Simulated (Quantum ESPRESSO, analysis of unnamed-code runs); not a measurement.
# MgB2C2 (Pnnm):H_i (0), modes by finite differences (Quantum ESPRESSO), part 2 of 2

Aim: the highest vibrational modes at H_i in MgB2C2 (Pnnm), charge 0, from forces under small displacements. Model: a cell of 60 host atoms with 1 H put in.

Quantum ESPRESSO 7.5; Quantum ESPRESSO plane-wave DFT, PBEsol, GBRV 1.5 PBEsol potentials; relaxation and finite-displacement force constants of a defect supercell.

So far: The structure; Relaxation.

**2. Relaxation (continued)**

Level of this step: Quantum ESPRESSO plane-wave DFT, PBEsol, GBRV 1.5 PBEsol potentials; relaxation of all atoms of a defect supercell at fixed charge in a uniform background (Quantum ESPRESSO).

Relaxation path (22 of 31):

| step | energy less that of the first step (eV) |
| --- | --- |
| 0 | 0.0000 |
| 1 | -0.6220 |
| 3 | -0.8667 |
| 4 | -0.9483 |
| 6 | -1.1347 |
| 7 | -1.2570 |
| 9 | -1.5295 |
| 10 | -1.6546 |
| 11 | -1.7294 |
| 13 | -1.7905 |
| 14 | -1.8095 |
| 16 | -1.8254 |
| 17 | -1.8283 |
| 19 | -1.8318 |
| 20 | -1.8328 |
| 21 | -1.8335 |
| 23 | -1.8345 |
| 24 | -1.8349 |
| 26 | -1.8356 |
| 27 | -1.8358 |
| 29 | -1.8362 |
| 30 | -1.8363 |

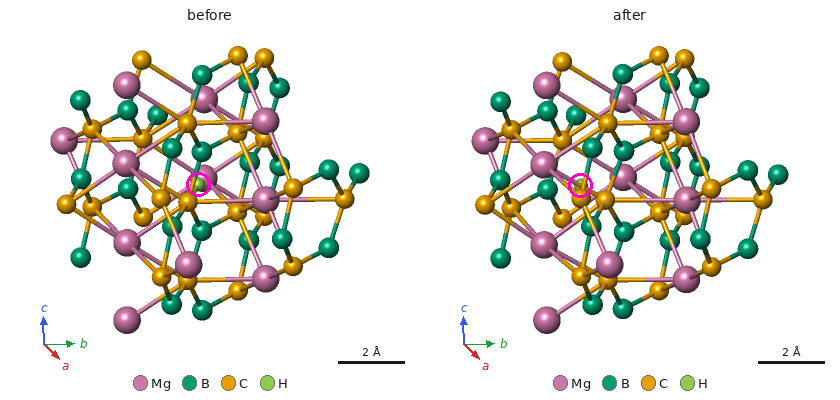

Before and after: the atoms that start within 5 Å of the centre. H61, which moves most, is ringed if it is among them.

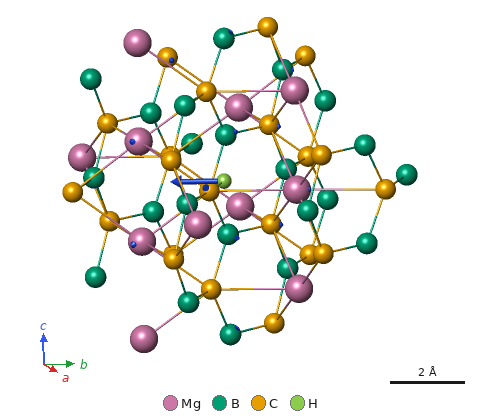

Displacements in the relaxation near the centre, exaggerated; the longest in the cell stands for 1.12 Å.

The atoms that moved most (Å):

```
atom      dx      dy      dz  length
 H61   0.584  -0.951  -0.012   1.116
 C34  -0.080  -0.114   0.012   0.139
Mg24   0.119  -0.012  -0.005   0.120
 B29  -0.076   0.059  -0.046   0.107
Mg44   0.095   0.011   0.020   0.098
 B49  -0.069   0.061   0.025   0.096
 C39  -0.061   0.072  -0.010   0.095
 C59  -0.044   0.074  -0.017   0.087
```

First to last step the energy falls by 1.836 eV; the largest move, 1.12 Å, is that of H61.

**3. Displaced atoms**

Forces at +u and −u give one row of force constants by a central difference; the threshold is tighter, since small differences of forces are read.

4 atoms, the light atom and those nearest to it (B29, C34, B49 and H61) are moved by ±0.015 Å along x, y and z, one at a time: 24 runs. The first:

The input, pw.in:

```
&CONTROL
  calculation = 'scf'
  prefix = 'pwscf'
  outdir = './tmp'
  pseudo_dir = './pseudo'
  tprnfor = .true.
  disk_io = 'low'
/
&SYSTEM
  ibrav = 0
  nat = 61
  ntyp = 4
  ecutwfc = 45
  ecutrho = 360
  nbnd = 153
  occupations = 'smearing'
  smearing = 'fd'
  degauss = 0.00073499
  nspin = 2
  starting_magnetization(1) = 0.05
  starting_magnetization(2) = 0.1667
  starting_magnetization(3) = 0.125
  starting_magnetization(4) = 0.5
  tot_magnetization = 1
  nosym = .true.
/
&ELECTRONS
  conv_thr = 1d-09
  electron_maxstep = 100
  mixing_beta = 0.3
  startingpot = 'file'
  startingwfc = 'file'
/
ATOMIC_SPECIES
Mg    24.3050 mg_pbesol_v1.4.uspp.F.UPF
B     10.8100 b_pbesol_v1.4.uspp.F.UPF
C     12.0110 c_pbesol_v1.2.uspp.F.UPF
H      1.0080 h_pbesol_v1.4.uspp.F.UPF
CELL_PARAMETERS angstrom
   4.6182977170    7.1651870660    0.0000000000
  -4.6182977170    7.1651870660    0.0000000000
   0.0000000000    0.0000000000    8.2976533148
ATOMIC_POSITIONS crystal
Mg     0.0005124321    0.5018453713    0.1652017285
Mg     0.5001385840    0.0052823665    0.1642471626
[... 26 atom lines left out ...]
B      0.4190455194    0.8165091834    0.3277239644
[... 4 atom lines left out ...]
C      0.4826719402    0.7217257006    0.4998149736
[... 4 atom lines left out ...]
C      0.2792665602    1.0076288753    0.3326232122
[... 9 atom lines left out ...]
B      0.4173992050    0.8180800680    0.6719322001
[... 9 atom lines left out ...]
C      0.2792352059    1.0075628528    0.6670827908
[... 1 atom line left out ...]
H      0.3649605368    0.6864843869    0.4997308245
K_POINTS gamma
```

Launch:

```console
$ OMP_NUM_THREADS=1 mpirun -n 4 pw.x -in pw.in > pw.out
```

The program printed:

```text
[shortened: banners, details of potentials and solvers, and blank lines are left out]
[banner, memory and clock lines left out]
     gamma-point specific algorithms are used
     one sub-group per band group will be used
     bravais-lattice index     =            0
     lattice parameter (alat)  =      16.1091  a.u.
     unit-cell volume          =    3705.8799 (a.u.)^3
     number of atoms/cell      =           61
     number of atomic types    =            4
     number of electrons       =       289.00 (up: 145.00, down: 144.00)
     number of Kohn-Sham states=          153
     kinetic-energy cutoff     =      45.0000  Ry
     charge density cutoff     =     360.0000  Ry
     scf convergence threshold =      1.0E-09
     mixing beta               =       0.3000
     number of iterations used =            8  plain     mixing
     Exchange-correlation= SLA  PW   PSX  PSC
                           (   1   4  10   8   0   0   0)
     crystal axes: (cart. coord. in units of alat)
[...]
total energy              =   -1931.09292174 Ry
     estimated scf accuracy    <       0.00296378 Ry
     total magnetization       =     1.00 Bohr mag/cell
[...]
iteration # 10     ecut=    45.00 Ry     beta= 0.30
[...]
k = 0.0000 0.0000 0.0000 (  9424 PWs)   bands (ev):
   -67.0122 -67.0077 -66.9513 -66.8629 -66.8620 -66.8579 -66.8561 -66.8542
[...]
k = 0.0000 0.0000 0.0000 (  9424 PWs)   bands (ev):
   -67.0109 -67.0064 -66.9501 -66.8621 -66.8618 -66.8571 -66.8559 -66.8537
[...]
the spin up/dw Fermi energies are     9.2474    8.6496 ev
!    total energy              =   -1931.09328884 Ry
     estimated scf accuracy    <          2.1E-10 Ry
[...]
total magnetization       =     1.00 Bohr mag/cell
     absolute magnetization    =     1.25 Bohr mag/cell
     convergence has been achieved in  10 iterations
     Forces acting on atoms (cartesian axes, Ry/au):
     atom    1 type  1   force =    -0.00002242    0.00003662   -0.00000720
[...]
Total force =     0.021475     Total SCF correction =     0.000025
```

Force on H61 when it is itself moved (eV/Å):

```csv
move,Fx,Fy,Fz
−x,0.0738,0.0874,0.0006
+x,-0.0590,-0.0761,0.0006
−y,0.0834,0.2785,0.0007
+y,-0.0806,-0.2924,0.0004
−z,0.0067,0.0077,0.0334
+z,0.0067,0.0074,-0.0322
```

**4. The modes**

The force constants among the moved atoms are symmetrised, corrected on the diagonal by the sum over all atoms, weighted by the masses and diagonalised.

Frequencies (cm⁻¹): 339, 538, 613, 632, 670, 791, 865, 921, 927, 1005, 1021, 2455.

The highest, neighbours within 1.3 cm⁻¹ together:

```
mode (cm⁻¹)  modes    mostly on  share
       2455      1          H61   0.93
       1021      1  C34 and 2 B   0.98
       1005      1    2 B atoms   0.74
        927      1    2 B atoms   0.94
        921      1    2 B atoms   0.87
        865      1          H61   0.76
        791      1          H61   0.63
        670      1          C34   0.67
```

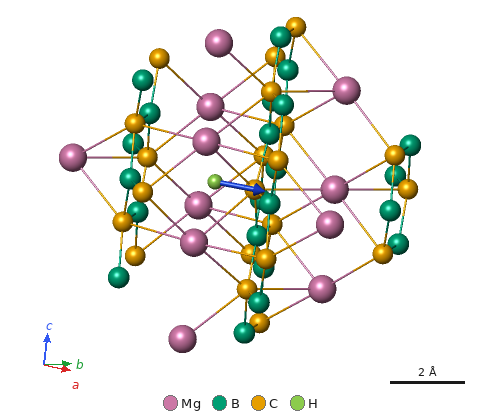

Displacements in the mode at 2455 cm⁻¹; arrows are exaggerated.

With one mass changed (modes that lie mostly on that atom and can be followed):

```csv
atom,new mass (u),mode (cm⁻¹),with the new mass (cm⁻¹),old over new
H61,2.014,2456,1798,1.365
```

**5. Outcome**

```yaml
atoms_displaced: 4
highest_modes: 2455, 1021, 1005, 927 cm⁻¹
highest_mode_lies_on: H61, share 0.93
```

The highest mode lies at 2455 cm⁻¹, with a share of 0.93 on H61. In the relaxed cell the nearest neighbours of H61 are C34 at 1.16 Å, B29 at 1.98 Å and B49 at 1.98 Å. Whether the electrons beyond those of H⁺ bind to the hydrogen or fill the cell's lowest conduction state wasn't tested here. A mass of 2.01 u on H61 moves the 2456 cm⁻¹ mode to 1798 cm⁻¹, a ratio of 1.365 against 1.414 for the atom alone on a fixed wall. The host's spectrum isn't part of this session; modes inside it are discrete here only because the other atoms are held. Limits: harmonic modes at zero temperature, one cell at the zone centre, and PBEsol's own bond lengths, which move frequencies by a few per cent; hydrogen in a bridge or a short hydrogen bond is strongly anharmonic, and modes on the outer displaced atoms depend on the cut.

[Logs are printed without paths, hosts, clocks, repeated set-up lines and the standing remarks that a program may print on its own settings, such as how far it seeks lower states.]

[Hosts, paths, dates, database ids (printed as entryN), source tags and the programs' standing remarks are cut or masked in the printed files.]
